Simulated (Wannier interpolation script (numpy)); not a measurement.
# VAu₄: the Nernst effect as the slope of the Hall curve

VAu₄ (space group I4/m, No. 87), with a = 6.491 Å and c = 4.030 Å. PBE with spin–orbit coupling in the unnamed code, Wannier interpolation from 3 × 3 × 3 to 54 × 54 × 54 k-points, with Fermi occupations at 300 K. The Hall and Nernst conductivities are counted along the magnetisation, which lies along the c axis.

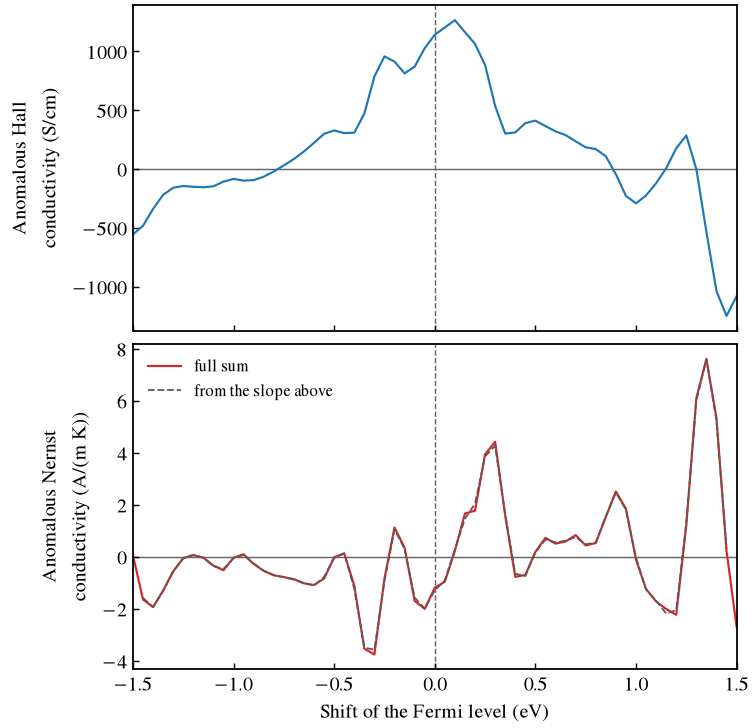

At the Fermi level the Hall conductivity is 1140 S/cm and the Nernst conductivity −1.19 A/(m K). The dashed line is the Mott formula, α = −(π²/3)(k_B²T/e) dσ/dE, taken on the upper curve with its step of 0.05 eV. It gives −1.29 A/(m K) at zero shift, close to the full sum. The Nernst conductivity lies farthest from zero at +1.35 eV, with 7.62 A/(m K), where the Hall curve is steep. The shift moves the filling alone; the bands stay those of the pure crystal. The sum holds the intrinsic contribution only, without scattering.

Unless a measurement is named, the values are calculated.

Cost of the run (Wannier interpolation script, sums over meshes up to 54×54×54, PBE, spin-orbit, VAu4, 5 atoms, k-mesh 3×3×3, cutoff 800 eV): 6.4 min of wall time on 8 threads of Arm Neoverse V2, shared host. The earlier runs whose files it reads are not counted.
